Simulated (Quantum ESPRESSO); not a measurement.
## Band extrema and thermoelectric coefficients of GaN

Aim: where do the bands of GaN have their extrema, how heavy are electrons and holes, and what Seebeck coefficient follows?

Main program and level: Quantum ESPRESSO 7.5; DFT LDA, scalar-relativistic, plane waves, PseudoDojo stringent norm-conserving pseudopotentials.

### Step 1. The structure

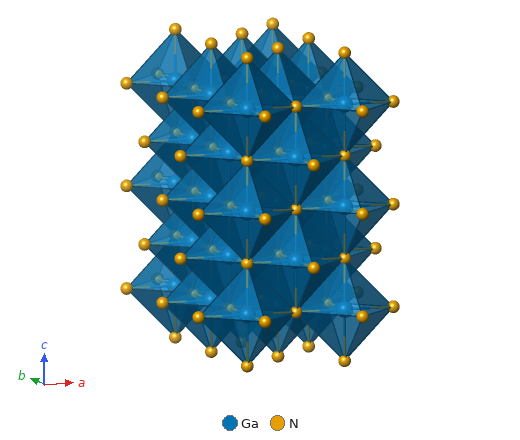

Start, viewed slightly off an axis; gallium blue, nitrogen orange. 1×2×2 cells are drawn. This picture shows the conventional cell, with its axes. Some periodic images of atoms are drawn too.

### Step 2. A first look on a coarse mesh

A coarse mesh with broad smearing shows cheaply whether there is a gap and how far the cell is from rest. The later settings follow from it.

Contents of probe.in:

```
 &control
    calculation='scf',
    prefix='x',
    outdir='./tmp',
    pseudo_dir='./pseudo',
    tprnfor=.true.,
    tstress=.true.,
    verbosity='high',
 /
 &system
    ibrav=0,
    nat=2,
    ntyp=2,
    ecutwfc=114.0,
    occupations='smearing',
    smearing='gaussian',
    degauss=0.01,
 /
 &electrons
    conv_thr=1.0d-07,
    mixing_beta=0.7,
    electron_maxstep=100,
 /
ATOMIC_SPECIES
 Ga     69.7230  Ga.upf
 N      14.0070  N.upf
CELL_PARAMETERS angstrom
     0.000000000    2.135235000    2.135235000
     2.135235000    0.000000000    2.135235000
     2.135235000    2.135235000    0.000000000
ATOMIC_POSITIONS crystal
 Ga     0.000000000   0.000000000   0.000000000
 N      0.500000000   0.500000000   0.500000000
K_POINTS automatic
 8 8 8 0 0 0
```

The run is started by

```
OMP_NUM_THREADS=1 mpirun -n 4 pw.x -nk 4 -in probe.in > probe.out
```

The log of the run:

```text
Program PWSCF v.7.5

     This program is part of the open-source Quantum ESPRESSO suite
     for quantum simulation of materials; please cite
         "P. Giannozzi et al., J. Phys.:Condens. Matter 21 395502 (2009);
         "P. Giannozzi et al., J. Phys.:Condens. Matter 29 465901 (2017);
         "P. Giannozzi et al., J. Chem. Phys. 152 154105 (2020);
     in publications or presentations arising from this work. More details at

     Message from routine setup:
     using ibrav=0 with symmetry is DISCOURAGED, use correct ibrav instead

     G-vector sticks info
     --------------------
     sticks:   dense  smooth     PW     G-vecs:    dense   smooth      PW
     Sum        1027    1027    313                21595    21595    3527

     Using Slab Decomposition

     bravais-lattice index     =            0
     lattice parameter (alat)  =       5.7064  a.u.
     unit-cell volume          =     131.3904 (a.u.)^3
     number of atoms/cell      =            2
     number of atomic types    =            2
     number of electrons       =        26.00
     number of Kohn-Sham states=           17
     kinetic-energy cutoff     =     114.0000  Ry
     charge density cutoff     =     456.0000  Ry
     scf convergence threshold =      1.0E-07
     mixing beta               =       0.7000
     number of iterations used =            8  plain     mixing
     Exchange-correlation= SLA  PW   NOGX NOGC
                           (   1   4   0   0   0   0   0)

     celldm(1)=   5.706365  celldm(2)=   0.000000  celldm(3)=   0.000000
     celldm(4)=   0.000000  celldm(5)=   0.000000  celldm(6)=   0.000000

     crystal axes: (cart. coord. in units of alat)
               a(1) = (   0.000000   0.707107   0.707107 )
               a(2) = (   0.707107   0.000000   0.707107 )
               a(3) = (   0.707107   0.707107   0.000000 )

     reciprocal axes: (cart. coord. in units 2 pi/alat)
               b(1) = ( -0.707107  0.707107  0.707107 )
               b(2) = (  0.707107 -0.707107  0.707107 )
               b(3) = (  0.707107  0.707107 -0.707107 )

     PseudoPot. # 1 for Ga read from file:
     ./pseudo/Ga.upf
     Pseudo is Norm-conserving + core correction, Zval = 21.0
     Using radial grid of 1858 points,  6 beta functions with:
                l(1) =   0
                l(2) =   0
                l(3) =   1
                l(4) =   1
                l(5) =   2
                l(6) =   2

     PseudoPot. # 2 for N  read from file:
     ./pseudo/N.upf
     Pseudo is Norm-conserving + core correction, Zval =  5.0
     Using radial grid of 1058 points,  4 beta functions with:
                l(1) =   0
                l(2) =   0
                l(3) =   1
                l(4) =   1

     atomic species   valence    mass     pseudopotential
     Ga               21.00    69.72300     Ga( 1.00)
     N                 5.00    14.00700     N ( 1.00)

     48 Sym. Ops., with inversion, found

                                    s                        frac. trans.

      isym =  1     identity

 cryst.   s( 1) = (     1          0          0      )
                  (     0          1          0      )
                  (     0          0          1      )

 cart.    s( 1) = (  1.0000000 -0.0000000  0.0000000 )
                  ( -0.0000000  1.0000000  0.0000000 )
                  ( -0.0000000  0.0000000  1.0000000 )

      isym =  2     180 deg rotation - cart. axis [0,0,1]

 cryst.   s( 2) = (     0          1         -1      )
                  (     1          0         -1      )
                  (     0          0         -1      )

 cart.    s( 2) = ( -1.0000000  0.0000000  0.0000000 )
                  (  0.0000000 -1.0000000  0.0000000 )
                  (  0.0000000 -0.0000000  1.0000000 )

      isym =  3     180 deg rotation - cart. axis [0,1,0]

 cryst.   s( 3) = (     0         -1          1      )
                  (     0         -1          0      )
                  (     1         -1          0      )

 cart.    s( 3) = ( -1.0000000 -0.0000000 -0.0000000 )
                  (  0.0000000  1.0000000 -0.0000000 )
                  (  0.0000000  0.0000000 -1.0000000 )

      isym =  4     180 deg rotation - cart. axis [1,0,0]

 cryst.   s( 4) = (    -1          0          0      )
                  (    -1          0          1      )
                  (    -1          1          0      )

 cart.    s( 4) = (  1.0000000  0.0000000 -0.0000000 )
                  ( -0.0000000 -1.0000000 -0.0000000 )
                  ( -0.0000000 -0.0000000 -1.0000000 )

      isym =  5     180 deg rotation - cart. axis [1,1,0]

 cryst.   s( 5) = (    -1          0          1      )
[...]
cart.    s( 5) = ( -0.0000000  1.0000000 -0.0000000 )
[...]
isym =  6     180 deg rotation - cart. axis [1,-1,0]

 cryst.   s( 6) = (     0         -1          0      )
[...]
cart.    s( 6) = (  0.0000000 -1.0000000 -0.0000000 )
[...]
isym =  7      90 deg rotation - cart. axis [0,0,-1]

 cryst.   s( 7) = (     0          1          0      )
[...]
cart.    s( 7) = (  0.0000000  1.0000000  0.0000000 )
[...]
isym =  8      90 deg rotation - cart. axis [0,0,1]

 cryst.   s( 8) = (     1          0         -1      )
[...]
cart.    s( 8) = ( -0.0000000 -1.0000000  0.0000000 )
[...]
isym =  9     180 deg rotation - cart. axis [1,0,1]

 cryst.   s( 9) = (    -1          1          0      )
[...]
cart.    s( 9) = (  0.0000000  0.0000000  1.0000000 )
[...]
isym = 10     180 deg rotation - cart. axis [-1,0,1]

 cryst.   s(10) = (     0          0         -1      )
[...]
cart.    s(10) = ( -0.0000000  0.0000000 -1.0000000 )
[...]
isym = 11      90 deg rotation - cart. axis [0,1,0]

 cryst.   s(11) = (     0          0          1      )
[...]
cart.    s(11) = ( -0.0000000 -0.0000000  1.0000000 )
[...]
isym = 12      90 deg rotation - cart. axis [0,-1,0]

 cryst.   s(12) = (     1         -1          0      )
[...]
cart.    s(12) = (  0.0000000 -0.0000000 -1.0000000 )
[...]
isym = 13     180 deg rotation - cart. axis [0,1,1]

 cryst.   s(13) = (     1          0          0      )
[...]
cart.    s(13) = ( -1.0000000  0.0000000 -0.0000000 )
[...]
isym = 14     180 deg rotation - cart. axis [0,1,-1]

[...]
occupation numbers
[...]
k =-0.0884-0.2652 0.2652 (  2699 PWs)   bands (ev):

[...]
occupation numbers
[...]
k = 0.0000-0.1768 0.1768 (  2705 PWs)   bands (ev):

[...]
occupation numbers
[...]
k = 0.3536 0.0000 0.0000 (  2682 PWs)   bands (ev):

[...]
occupation numbers
[...]
k = 0.4419 0.0884-0.0884 (  2708 PWs)   bands (ev):

[...]
occupation numbers
[...]
k =-0.1768-0.5303 0.5303 (  2692 PWs)   bands (ev):

[...]
occupation numbers
[...]
k =-0.0884-0.4419 0.4419 (  2699 PWs)   bands (ev):

[...]
occupation numbers
[...]
k = 0.0000-0.3536 0.3536 (  2700 PWs)   bands (ev):

[...]
k = 0.5303-0.0000 0.0000 (  2694 PWs)   bands (ev):

[...]
k =-0.0884-0.6187 0.6187 (  2703 PWs)   bands (ev):

[...]
k = 0.0000-0.5303 0.5303 (  2686 PWs)   bands (ev):

[...]
k =-0.7071 0.0000 0.0000 (  2698 PWs)   bands (ev):

[...]
k = 0.3536 0.1768 0.0000 (  2704 PWs)   bands (ev):

[...]
occupation numbers
[...]
k =-0.2652-0.4419 0.6187 (  2704 PWs)   bands (ev):

[...]
occupation numbers
[...]
k =-0.1768-0.3536 0.5303 (  2710 PWs)   bands (ev):

[...]
occupation numbers
[...]
k =-0.1768-0.5303 0.7071 (  2707 PWs)   bands (ev):

[...]
occupation numbers
[...]
k =-0.0884-0.4419 0.6187 (  2697 PWs)   bands (ev):

[...]
25.8215

     occupation numbers
[...]
0.0000

          k = 0.0000-0.3536 0.5303 (  2703 PWs)   bands (ev):

[...]
25.5386

     occupation numbers
[...]
0.0000

          k =-0.7071 0.1768-0.0000 (  2696 PWs)   bands (ev):

  -127.3857 -78.6098 -78.6085 -78.6083  -0.8456   0.3332   0.5792   0.6277
     0.7097   3.5896   8.1940  10.6212  10.9302  16.9798  23.2242  25.7260
    26.5808

     occupation numbers
     1.0000   1.0000   1.0000   1.0000   1.0000   1.0000   1.0000   1.0000
     1.0000   1.0000   1.0000   1.0000   1.0000   0.0000   0.0000   0.0000
     0.0000

          k =-0.7071 0.3536 0.0000 (  2720 PWs)   bands (ev):

  -127.3857 -78.6092 -78.6092 -78.6083  -0.6797   0.4627   0.4627   0.4847
     0.7098   3.4909   9.4388   9.4388   9.9878  19.3655  24.1132  24.6790
    24.6790

     occupation numbers
     1.0000   1.0000   1.0000   1.0000   1.0000   1.0000   1.0000   1.0000
     1.0000   1.0000   1.0000   1.0000   1.0000   0.0000   0.0000   0.0000
     0.0000

     the Fermi energy is    14.7974 ev

!    total energy              =    -516.66813653 Ry
     estimated scf accuracy    <          3.3E-09 Ry
     smearing contrib. (-TS)   =      -0.00007567 Ry
     internal energy E=F+TS    =    -516.66806086 Ry

     The total energy is F=E-TS. E is the sum of the following terms:
     one-electron contribution =    -349.98797532 Ry
     hartree contribution      =     183.11034373 Ry
     xc contribution           =     -56.68210902 Ry
     ewald contribution        =    -293.10832024 Ry

     convergence has been achieved in   9 iterations

     Forces acting on atoms (cartesian axes, Ry/au):

     atom    1 type  1   force =     0.00000000    0.00000000   -0.00000000
     atom    2 type  2   force =    -0.00000000   -0.00000000    0.00000000
     The non-local contrib.  to forces
     atom    1 type  1   force =     0.00000000    0.00000000    0.00000000
     atom    2 type  2   force =    -0.00000000    0.00000000   -0.00000000
     The ionic contribution  to forces
     atom    1 type  1   force =     0.00000000    0.00000000    0.00000000
     atom    2 type  2   force =     0.00000000   -0.00000000    0.00000000
     The local contribution  to forces
     atom    1 type  1   force =     0.00000000   -0.00000000   -0.00000000
     atom    2 type  2   force =    -0.00000000   -0.00000000   -0.00000000
     The core correction contribution to forces
     atom    1 type  1   force =    -0.00000000   -0.00000000    0.00000000
     atom    2 type  2   force =    -0.00000000    0.00000000   -0.00000000
     The Hubbard contrib.    to forces
     atom    1 type  1   force =     0.00000000    0.00000000    0.00000000
     atom    2 type  2   force =     0.00000000    0.00000000    0.00000000
     The SCF correction term to forces
     atom    1 type  1   force =     0.00000000   -0.00000000   -0.00000000
     atom    2 type  2   force =    -0.00000000    0.00000000    0.00000000

     Total force =     0.000000     Total SCF correction =     0.000000

     Computing stress (Cartesian axis) and pressure

          total   stress  (Ry/bohr**3)                   (kbar)     P=     -134.80
  -0.00091632  -0.00000000  -0.00000000         -134.80       -0.00       -0.00
  -0.00000000  -0.00091632  -0.00000000           -0.00     -134.80       -0.00
  -0.00000000  -0.00000000  -0.00091632           -0.00       -0.00     -134.80

     kinetic stress (kbar) 190407.94     -0.00      0.00
                               -0.00 190407.94      0.00
                                0.00      0.00 190407.94

     local   stress (kbar) -27470.75     -0.00      0.00
                               -0.00 -27470.75      0.00
                                0.00      0.00 -27470.75

     nonloc. stress (kbar)-102790.59      0.00      0.00
                                0.00-102790.59     -0.00
                                0.00      0.00-102790.59

     hartree stress (kbar)  68336.96     -0.00      0.00
                               -0.00  68336.96     -0.00
                                0.00     -0.00  68336.96

     exc-cor stress (kbar)  -8430.39      0.00      0.00
                                0.00  -8430.39      0.00
                                0.00      0.00  -8430.39

     corecor stress (kbar) -10799.65     -0.00     -0.00
                               -0.00 -10799.65      0.00
                               -0.00      0.00 -10799.65

     ewald   stress (kbar)-109388.31      0.00      0.00
                                0.00-109388.31      0.00
                                0.00      0.00-109388.31

     hubbard stress (kbar)      0.00      0.00      0.00
                                0.00      0.00      0.00
                                0.00      0.00      0.00

     DFT-D   stress (kbar)      0.00      0.00      0.00
                                0.00      0.00      0.00
                                0.00      0.00      0.00

     XDM     stress (kbar)      0.00      0.00      0.00
                                0.00      0.00      0.00
                                0.00      0.00      0.00

     dft-nl  stress (kbar)      0.00      0.00      0.00
                                0.00      0.00      0.00
                                0.00      0.00      0.00

     TS-vdW  stress (kbar)      0.00      0.00      0.00
                                0.00      0.00      0.00
                                0.00      0.00      0.00

     MDB     stress (kbar)      0.00      0.00      0.00
                                0.00      0.00      0.00
                                0.00      0.00      0.00

     3D-RISM stress (kbar)      0.00      0.00      0.00
                                0.00      0.00      0.00
                                0.00      0.00      0.00

     Writing all to output data dir ./tmp/x.save/ :
     XML data file, charge density, pseudopotentials, collected wavefunctions

   JOB DONE.
```

Run time: 5.9 s. Hardware: 4 MPI ranks of Arm Neoverse V1, shared host; peak memory 0.09 GiB.

This step gave:

```
free energy                  : -7029.6281 eV
energy per atom              : -3514.8138 eV
volume per atom              : 9.735 Å³
pressure                     : -13.48 GPa
gap on the ground-state mesh : 0.2430 eV
```

The cell starts stretched (-13.5 GPa), and the mesh shows a gap of 0.24 eV.

(Continued in part 2 of 6.)

[Launcher and loader lines and one remark on files are left out of these logs.]

[Logs are printed without paths, hosts, clocks, repeated set-up lines and the standing remarks that a program may print on its own settings, such as how far it seeks lower states.]

[Hosts, paths, dates, database ids (printed as entryN), source tags and the programs' standing remarks are cut or masked in the printed files.]
